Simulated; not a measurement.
# Relaxation around Lu on the Zn site in ZnCl₂

Lu on the Zn site in ZnCl₂, a crystal with space group I4̄2d: neutral, in a supercell of 72 atoms whose total spin moment was set to 1 μB. The atoms were relaxed with PBEsol.

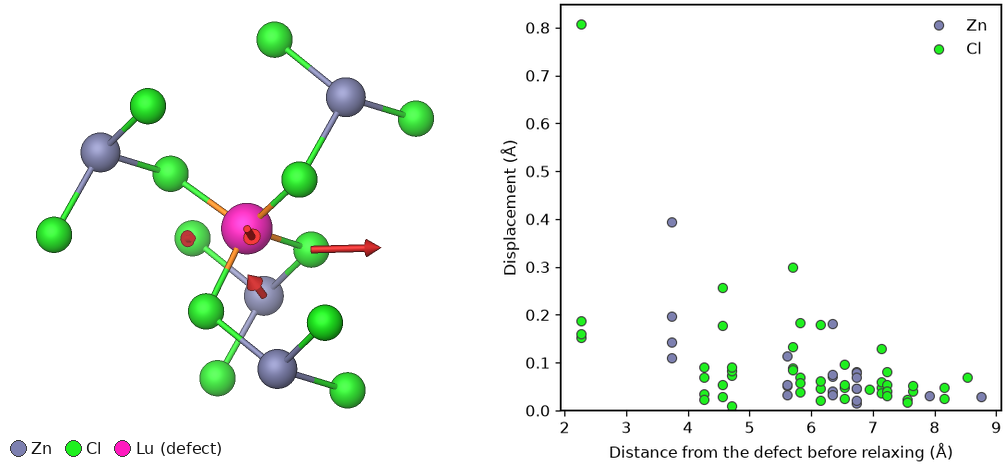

Left: the surroundings of the defect before relaxing, with arrows 2 times as long as the displacements. Right: how far each other atom moves.

The nearest neighbours of the Lu atom are four Cl. Their distance from it grows from 2.27 to 2.49 Å on average. They don't all do so alike: afterwards they lie between 2.42 and 2.54 Å away. Most of their motion is sideways. Lu itself leaves the site's centre by 0.40 Å. The largest displacement of another atom is 0.81 Å; beyond 6.3 Å, half the shortest distance between a defect and its periodic image, no atom moves by more than 0.13 Å.

Cost of the run (relaxation of atoms, PBEsol, spin-polarised, LuZn23Cl48, 72 atoms, k-mesh 1×1×1, cutoff 420 eV): 23 min of wall time on 4 threads of Arm Neoverse V2, shared host.
